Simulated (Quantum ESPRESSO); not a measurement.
# Counting the atoms in a cell of Fe

Hematite (Fe), cubic, space group Im3̄m (No. 229), with a = 2.792 Å. Cell and atoms were relaxed with PBEsol in Quantum ESPRESSO.

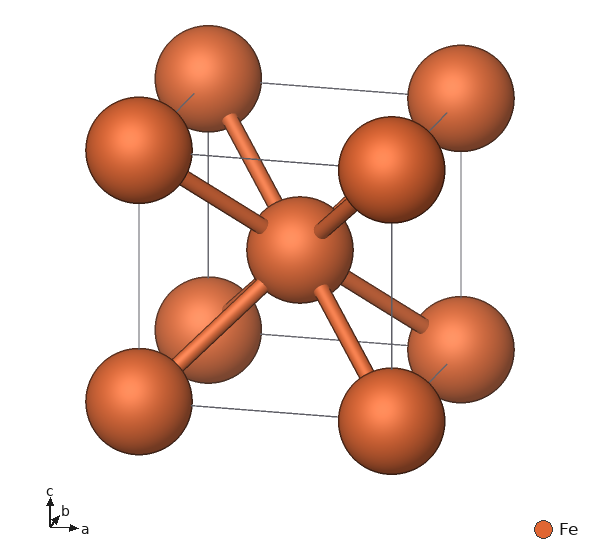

The picture shows more atoms than one cell owns: a corner is shared by eight cells, an edge by four and a face by two. That gives:

| element | place | drawn | share of each | atoms |
| --- | --- | --- | --- | --- |
| Fe | at a corner | 8 | 1/8 | 1 |
| Fe | inside | 1 | 1 | 1 |

So the cell holds 2 Fe.

Its volume is 21.76 Å³ and the atoms in it weigh 111.69 u, so the density is 111.69 × 1.6605 / 21.76 = 8.52 g/cm³.

Cost of the run (Quantum ESPRESSO's pw.x, cell relaxation, PBEsol, spin-polarised, Fe, 1 atom, k-mesh 16×16×16, cutoff 612.3 eV): 16 s of wall time on 4 MPI ranks of Intel Xeon 6975P-C (Granite Rapids), shared host.

[This study's Quantum ESPRESSO runs used version 7.5.]
